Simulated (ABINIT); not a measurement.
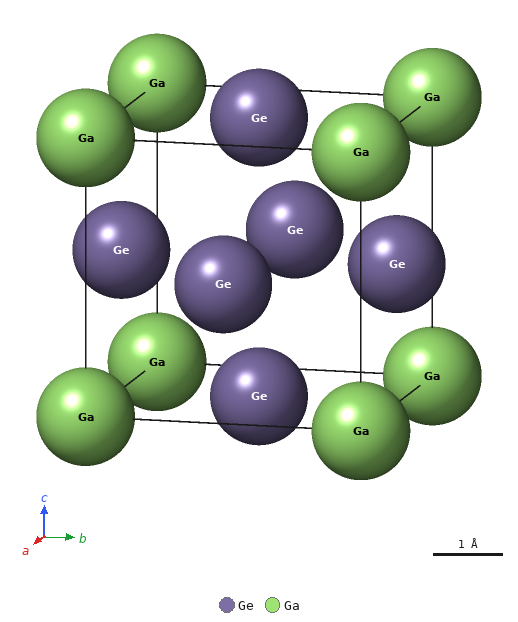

The structure as given in the input (spheres-only view of the cell of the calculation, seen slightly off an axis). An atom can appear more than once, as a periodic image.

**Phonon calculation, with input and output: GaGe3 (part 1 of 2)**

- system: GaGe3 (Pm-3m, 4 atoms in the cell)
- method: Kohn-Sham DFT of a periodic cell, LDA-PZ, spin-orbit coupling, HGH LDA, no spin polarisation (ABINIT 10.8.3)

The structure derives from a Materials Project entry.

**Input file**
```
# Datasets
ndtset 2

# Pseudopotentials
pp_dirpath "./"
pseudos "Ge.hgh, Ga.hgh"

# Structure
acell 3*1.0
rprim
     7.7971559715     0.0000000000     0.0000000000
     0.0000000000     7.7971559715     0.0000000000
     0.0000000000     0.0000000000     7.7971559715
ntypat 2
znucl 32 31
natom 4
typat 1 1 1 2
chkprim 0
chksymtnons 0
tolsym 1.0e-6
xred
            1/2            1/2            0.0
            1/2            0.0            1/2
            0.0            1/2            1/2
            0.0            0.0            0.0

# Plane-wave basis
ecut 16.0
ecutsm 0.5

# k points
ngkpt 4 4 4
nshiftk 1
shiftk 0.5 0.5 0.5

# Exchange and correlation
ixc 2

# Bands and occupations
nband 28
occopt 3
tsmear 0.05 eV

# Spin
nspinor 2
nspden 1
so_psp 2*1

# SCF cycle
nstep 80

# Output
prteig 0
prtebands 0
prtwf 0
prtden 0
prtpot 0

# Dataset 1: ground state
kptopt1 1
tolvrs1 1.0e-15
prtwf1 1
tolwfr1 1.0e-14
nbdbuf1 4
nline1 6

# Dataset 2: response at q = 0 to atomic displacements
rfphon2 1
rfatpol2 1 4
rfdir2 1 1 1
getwfk2 1
kptopt2 2
nqpt2 1
qpt2 0.0 0.0 0.0
tolvrs2 1.0e-8
```

**File mrgddb.in**
```
merged_DDB
GaGe3
2
runo_DS1_DDB
runo_DS2_DDB
```

**File anaddb.abi**
```
ddb_filepath "merged_DDB"
output_file "anaddb.abo"
outdata_prefix "ana"
asr 1
chneut 0
dipdip 0
dieflag 0
enunit 0
eivec 0
nph1l 1
qph1l 0.0 0.0 0.0 1.0
```

Machine: 1 thread of Arm Neoverse V2, 24 GiB of memory available, shared host.

Run as:
```bash
abinit run.abi > log 2>&1
mrgddb < mrgddb.in > mrgddb.log 2>&1
anaddb anaddb.abi > anaddb.log 2>&1
```

**Output**
```
.Version 10.8.3 of ABINIT
 DATASET    1 : space group Pm -3 m (#221); Bravais cP (primitive cubic)
================================================================================
 Values of the parameters that define the memory need for DATASET  1.
     intxc =       0    ionmov =       0      iscf =       7    lmnmax =       9
     lnmax =       9     mgfft =      30  mpssoang =       5    mqgrid =    3001
     natom =       4  nloc_mem =       1    nspden =       1   nspinor =       2
    nsppol =       1      nsym =      48    n1xccc =       0    ntypat =       2
    occopt =       3   xclevel =       1
       mpw =        1451          nfft =       27000          nkpt =           4
================================================================================
================================================================================

 DATASET    2 : space group Pm -3 m (#221); Bravais cP (primitive cubic)
================================================================================
 Values of the parameters that define the memory need for DATASET  2 (RF).
     intxc =       0      iscf =       7    lmnmax =       9     lnmax =       9
     mgfft =      30  mpssoang =       5    mqgrid =    3001     natom =       4
  nloc_mem =       1    nspden =       1   nspinor =       2    nsppol =       1
      nsym =      48    n1xccc =       0    ntypat =       2    occopt =       3
   xclevel =       1
      nfft =       27000          nkpt =          32
================================================================================
================================================================================

--------------------------------------------------------------------------------
------------- Echo of variables that govern the present computation ------------
--------------------------------------------------------------------------------
 -outvars: echo values of preprocessed input variables --------
            acell      1.0000000000E+00  1.0000000000E+00  1.0000000000E+00 Bohr
              amu      7.26100000E+01  6.97230000E+01
          chkprim           0
      chksymtnons           0
             ecut      1.60000000E+01 Hartree
           ecutsm      5.00000000E-01 Hartree
           getwfk1          0
           getwfk2          1
              ixc           2
           jdtset        1    2
           kptopt1          1
           kptopt2          2
         kptrlatt        4    0    0      0    4    0      0    0    4
          kptrlen      3.11886239E+01
            natom           4
            nband1         28
            nband2         28
           nbdbuf           4
           ndtset           2
            ngfft          30      30      30
             nkpt1          4
             nkpt2         32
            nline1          6
            nline2          4
             nqpt1          0
             nqpt2          1
          nspinor           2
            nstep          80
             nsym          48
           ntypat           2
           occopt           3
        optdriver1          0
        optdriver2          1
           prtden           0
        prtebands           0
           prteig           0
            prtwf1          1
            prtwf2          0
           rfphon1          0
           rfphon2          1
            rprim      7.7971559715E+00  0.0000000000E+00  0.0000000000E+00
                       0.0000000000E+00  7.7971559715E+00  0.0000000000E+00
                       0.0000000000E+00  0.0000000000E+00  7.7971559715E+00
           shiftk      5.00000000E-01  5.00000000E-01  5.00000000E-01
          spgroup         221
           tolsym      1.00000000E-06
           tolvrs1     1.00000000E-15
           tolvrs2     1.00000000E-08
           tolwfr1     1.00000000E-14
           tolwfr2     0.00000000E+00
           tsmear      1.83746611E-03 Hartree
            typat      1  1  1  2
           xangst      2.0630386236E+00  2.0630386236E+00  0.0000000000E+00
                       2.0630386236E+00  0.0000000000E+00  2.0630386236E+00
                       0.0000000000E+00  2.0630386236E+00  2.0630386236E+00
                       0.0000000000E+00  0.0000000000E+00  0.0000000000E+00
            xcart      3.8985779857E+00  3.8985779857E+00  0.0000000000E+00
                       3.8985779857E+00  0.0000000000E+00  3.8985779857E+00
                       0.0000000000E+00  3.8985779857E+00  3.8985779857E+00
                       0.0000000000E+00  0.0000000000E+00  0.0000000000E+00
             xred      5.0000000000E-01  5.0000000000E-01  0.0000000000E+00
                       5.0000000000E-01  0.0000000000E+00  5.0000000000E-01
                       0.0000000000E+00  5.0000000000E-01  5.0000000000E-01
                       0.0000000000E+00  0.0000000000E+00  0.0000000000E+00
            znucl       32.00000   31.00000

================================================================================

 chkinp: Checking input parameters for consistency, jdtset=   1.

 chkinp: Checking input parameters for consistency, jdtset=   2.

================================================================================
== DATASET  1 ==================================================================

--- !DatasetInfo
iteration_state: {dtset: 1, }
dimensions: {natom: 4, nkpt: 4, mband: 28, nsppol: 1, nspinor: 2, nspden: 1, mpw: 1451, }
cutoff_energies: {ecut:  16.0, pawecutdg:  -1.0, }
electrons: {nelect:   1.50000000E+01, charge:   0.00000000E+00, occopt:   3.00000000E+00, tsmear:   1.83746611E-03, }
meta: {optdriver: 0, ionmov: 0, optcell: 0, iscf: 7, paral_kgb: 0, }
...

 Exchange-correlation functional for the present dataset will be:
  LDA: Perdew-Zunger-Ceperley-Alder - ixc=2
  J.P.Perdew and A.Zunger, PRB 23, 5048 (1981)

 Real(R)+Recip(G) space primitive vectors, cartesian coordinates (Bohr,Bohr^-1):
 R(1)=  7.7971560  0.0000000  0.0000000  G(1)=  0.1282519  0.0000000  0.0000000
 R(2)=  0.0000000  7.7971560  0.0000000  G(2)=  0.0000000  0.1282519  0.0000000
 R(3)=  0.0000000  0.0000000  7.7971560  G(3)=  0.0000000  0.0000000  0.1282519
 Unit cell volume ucvol=  4.7403310E+02 bohr^3
 Angles (23,13,12)=  9.00000000E+01  9.00000000E+01  9.00000000E+01 degrees

 getcut: wavevector=  0.0000  0.0000  0.0000  ngfft=  30  30  30
         ecut(hartree)=     16.000   => boxcut(ratio)=   2.13678

--- Pseudopotential description ------------------------------------------------
- pspini: atom type   1  psp file is ./Ge.hgh
  32.00000   4.00000     10605                znucl, zion, pspdat
    3    1    2    0      2001   0.00000      pspcod,pspxc,lmax,lloc,mmax,r2well

 pspatm : COMMENT -
  the projectors are not normalized,
  so that the KB energies are not consistent with
  definition in PRB44, 8503 (1991).
  However, this does not influence the results obtained hereafter.

- pspini: atom type   2  psp file is ./Ga.hgh
  31.00000   3.00000     10605                znucl, zion, pspdat
    3    1    2    0      2001   0.00000      pspcod,pspxc,lmax,lloc,mmax,r2well

 pspatm : COMMENT -
  the projectors are not normalized,
  so that the KB energies are not consistent with
  definition in PRB44, 8503 (1991).
  However, this does not influence the results obtained hereafter.

   4.18460141E+02                                ecore*ucvol(ha*bohr**3)
--------------------------------------------------------------------------------

================================================================================

--- !BeginCycle
iteration_state: {dtset: 1, }
solver: {iscf: 7, nstep: 80, nline: 6, wfoptalg: 0, }
tolerances: {tolwfr: 1.00E-14, tolvrs: 1.00E-15, }
...

     iter   Etot(hartree)      deltaE(h)  residm     vres2
 ETOT  1  -14.195622798308    -1.420E+01 3.468E-03 1.932E+01
 ETOT  2  -14.210775880765    -1.515E-02 2.322E-06 2.237E-01
 ETOT  3  -14.210849909035    -7.403E-05 1.619E-06 1.914E-03
 ETOT  4  -14.210850521638    -6.126E-07 7.803E-09 1.416E-05
 ETOT  5  -14.210850525203    -3.565E-09 3.195E-11 8.015E-08
 ETOT  6  -14.210850525226    -2.286E-11 2.123E-13 9.699E-10
 ETOT  7  -14.210850525226    -1.421E-13 9.553E-15 4.505E-12
 ETOT  8  -14.210850525226     4.974E-14 9.233E-15 1.240E-13
 ETOT  9  -14.210850525226    -1.243E-14 9.300E-15 2.379E-15
 ETOT 10  -14.210850525226     1.776E-15 9.301E-15 3.181E-17

 At SCF step   10  max residual=  9.30E-15 < tolwfr=  1.00E-14 AND vres2   =  3.18E-17 < tolvrs=  1.00E-15 =>converged.

 Cartesian components of stress tensor (hartree/bohr^3)
  sigma(1 1)=  5.24044604E-06  sigma(3 2)=  0.00000000E+00
  sigma(2 2)=  5.24044604E-06  sigma(3 1)=  0.00000000E+00
  sigma(3 3)=  5.24044604E-06  sigma(2 1)=  0.00000000E+00

--- !ResultsGS
iteration_state: {dtset: 1, }
comment   : Summary of ground state results
lattice_vectors:
- [  7.7971560,   0.0000000,   0.0000000, ]
- [  0.0000000,   7.7971560,   0.0000000, ]
- [  0.0000000,   0.0000000,   7.7971560, ]
lattice_lengths: [   7.79716,    7.79716,    7.79716, ]
lattice_angles: [ 90.000,  90.000,  90.000, ] # degrees, (23, 13, 12)
lattice_volume:   4.7403310E+02
convergence: {deltae:  1.776E-15, res2:  3.181E-17, residm:  9.301E-15, diffor: null, }
etotal    :  -1.42108505E+01
entropy   :   0.00000000E+00
fermie    :   2.34460649E-01
cartesian_stress_tensor: # hartree/bohr^3
- [  5.24044604E-06,   0.00000000E+00,   0.00000000E+00, ]
- [  0.00000000E+00,   5.24044604E-06,   0.00000000E+00, ]
- [  0.00000000E+00,   0.00000000E+00,   5.24044604E-06, ]
pressure_GPa:  -1.5418E-01
xred      :
- [  5.0000E-01,   5.0000E-01,   0.0000E+00, Ge]
- [  5.0000E-01,   0.0000E+00,   5.0000E-01, Ge]
- [  0.0000E+00,   5.0000E-01,   5.0000E-01, Ge]
- [  0.0000E+00,   0.0000E+00,   0.0000E+00, Ga]
cartesian_forces: # hartree/bohr
- [ -0.00000000E+00,  -0.00000000E+00,  -0.00000000E+00, ]
- [ -0.00000000E+00,  -0.00000000E+00,  -0.00000000E+00, ]
- [ -0.00000000E+00,  -0.00000000E+00,  -0.00000000E+00, ]
- [ -0.00000000E+00,  -0.00000000E+00,  -0.00000000E+00, ]
force_length_stats: {min:   0.00000000E+00, max:   0.00000000E+00, mean:   0.00000000E+00, }
...

 Integrated electronic density in atomic spheres:
 ------------------------------------------------
 Atom  Sphere_radius  Integrated_density
    1        2.00000          1.63102057
    2        2.00000          1.63102057
    3        2.00000          1.63102057
    4        2.00000          1.07035178
================================================================================

 ----iterations are completed or convergence reached----

 Mean square residual over all n,k,spin=   20.066E-16; max=  93.010E-16
 reduced coordinates (array xred) for    4 atoms
       0.500000000000      0.500000000000      0.000000000000
       0.500000000000      0.000000000000      0.500000000000
       0.000000000000      0.500000000000      0.500000000000
       0.000000000000      0.000000000000      0.000000000000
 rms dE/dt=  0.0000E+00; max dE/dt=  0.0000E+00; dE/dt below (all hartree)
    1       0.000000000000      0.000000000000      0.000000000000
    2       0.000000000000      0.000000000000      0.000000000000
    3       0.000000000000      0.000000000000      0.000000000000
    4       0.000000000000      0.000000000000      0.000000000000

 cartesian coordinates (angstrom) at end:
    1      2.06303862358743     2.06303862358743     0.00000000000000
    2      2.06303862358743     0.00000000000000     2.06303862358743
    3      0.00000000000000     2.06303862358743     2.06303862358743
    4      0.00000000000000     0.00000000000000     0.00000000000000

 cartesian forces (hartree/bohr) at end:
    1     -0.00000000000000    -0.00000000000000    -0.00000000000000
    2     -0.00000000000000    -0.00000000000000    -0.00000000000000
    3     -0.00000000000000    -0.00000000000000    -0.00000000000000
    4     -0.00000000000000    -0.00000000000000    -0.00000000000000
 frms,max,avg= 0.0000000E+00 0.0000000E+00   0.000E+00  0.000E+00  0.000E+00 h/b

 cartesian forces (eV/Angstrom) at end:
    1     -0.00000000000000    -0.00000000000000    -0.00000000000000
    2     -0.00000000000000    -0.00000000000000    -0.00000000000000
    3     -0.00000000000000    -0.00000000000000    -0.00000000000000
    4     -0.00000000000000    -0.00000000000000    -0.00000000000000
 frms,max,avg= 0.0000000E+00 0.0000000E+00   0.000E+00  0.000E+00  0.000E+00 e/A
 length scales=  1.000000000000  1.000000000000  1.000000000000 bohr
              =  0.529177210544  0.529177210544  0.529177210544 angstroms
 Fermi (or HOMO) energy (hartree) =   0.23446   Average Vxc (hartree)=  -0.35828
 Eigenvalues (hartree) for nkpt=   4  k points:
 kpt#   1, nband= 28, wtk=  0.12500, kpt=  0.1250  0.1250  0.1250 (reduced coord)
  -0.24878   -0.24878   -0.02119   -0.02119   -0.02102   -0.02102    0.02205    0.02205
   0.14063    0.14063    0.14149    0.14149    0.17647    0.17647    0.25754    0.25754
   0.25811    0.25811    0.28020    0.28020    0.34812    0.34812    0.37448    0.37448
   0.37533    0.37533    0.48439    0.48439
      occupation numbers for kpt#   1
   1.00000    1.00000    1.00000    1.00000    1.00000    1.00000    1.00000    1.00000
   1.00000    1.00000    1.00000    1.00000    1.00000    1.00000    0.00000    0.00000
   0.00000    0.00000    0.00000    0.00000    0.00000    0.00000    0.00000    0.00000
   0.00000    0.00000    0.00000    0.00000
 prteigrs : prtvol=0 or 1, do not print more k-points.

--- !EnergyTerms
iteration_state     : {dtset: 1, }
comment             : Components of total free energy in Hartree
kinetic             :  5.44100123217978E+00
hartree             :  1.69338442184612E-01
xc                  : -4.29898570507424E+00
Ewald energy        : -1.66464268881310E+01
psp_core            :  8.82765663325811E-01
local_psp           : -1.08136549169929E+00
non_local_psp       :  1.32289376244863E+00
internal            : -1.42107789847657E+01
'-kT*entropy'       : -7.15404604123562E-05
total_energy        : -1.42108505252261E+01
total_energy_eV     : -3.86696942525830E+02
band_energy         :  4.17696115092550E-01
...

 Cartesian components of stress tensor (hartree/bohr^3)
  sigma(1 1)=  5.24044604E-06  sigma(3 2)=  0.00000000E+00
  sigma(2 2)=  5.24044604E-06  sigma(3 1)=  0.00000000E+00
  sigma(3 3)=  5.24044604E-06  sigma(2 1)=  0.00000000E+00

-Cartesian components of stress tensor (GPa)         [Pressure= -1.5418E-01 GPa]
- sigma(1 1)=  1.54179245E-01  sigma(3 2)=  0.00000000E+00
- sigma(2 2)=  1.54179245E-01  sigma(3 1)=  0.00000000E+00
- sigma(3 3)=  1.54179245E-01  sigma(2 1)=  0.00000000E+00
```
